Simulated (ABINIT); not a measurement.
# PbBrCl: electron bands

PbBrCl (space group P4/nmm, No. 129); a = 4.703 Å and c = 7.902 Å. These bands were calculated in ABINIT with the LDA functional (a plane-wave cutoff of 925 eV). Dots are the computed points. Zero is the top of the valence band.

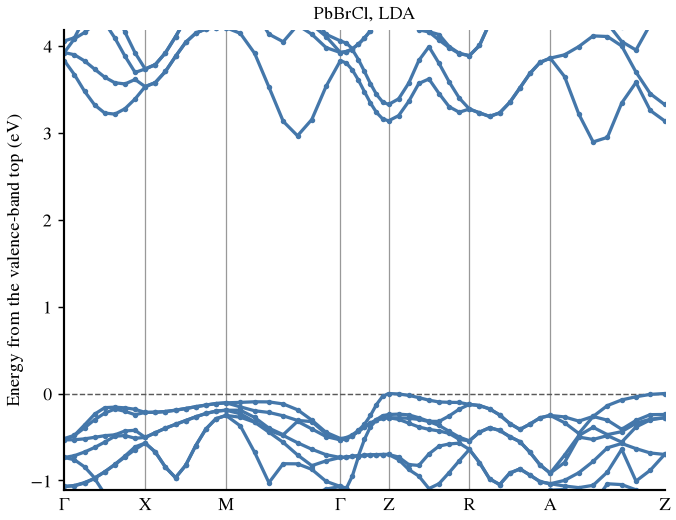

Along this path the valence-band top lies at Z and the conduction-band bottom between A and Z (about 37 % of the way from A). That makes an indirect gap of 2.89 eV. Vertical transitions start at 3.09 eV, between A and Z (about 50 % of the way from A). LDA as a rule gives too small a gap, so the measured one is probably larger. Spin–orbit coupling is left out; with Pb in the crystal it would split and shift some of these bands, gaps included. The run says nothing on whether this crystal structure is the stable one.

| point | highest filled (eV) | lowest empty (eV) | difference (eV) |
| --- | --- | --- | --- |
| Γ | −0.52 | 3.83 | 4.35 |
| X | −0.22 | 3.53 | 3.75 |
| M | −0.11 | 4.21 | 4.32 |
| Z | 0.00 | 3.14 | 3.14 |
| R | −0.13 | 3.27 | 3.40 |
| A | −0.25 | 3.86 | 4.11 |

Some of these levels lie outside the frame of the plot.

Wall times in the study that this comes from, which may hold more runs than are used here (ABINIT, LDA, PbBrCl, 6 atoms, cutoff 34 Ha), all on 4 MPI ranks of Intel Xeon Platinum 8259CL at 2.50GHz (Skylake/Cascade Lake), shared host:

| run | k-mesh | wall time |
| --- | --- | --- |
| SCF | 4×4×4 | 4.1 min |
| bands | – | 7.1 min |

Each time is that of one step. Some steps read the files of earlier runs, which need not all be listed here.
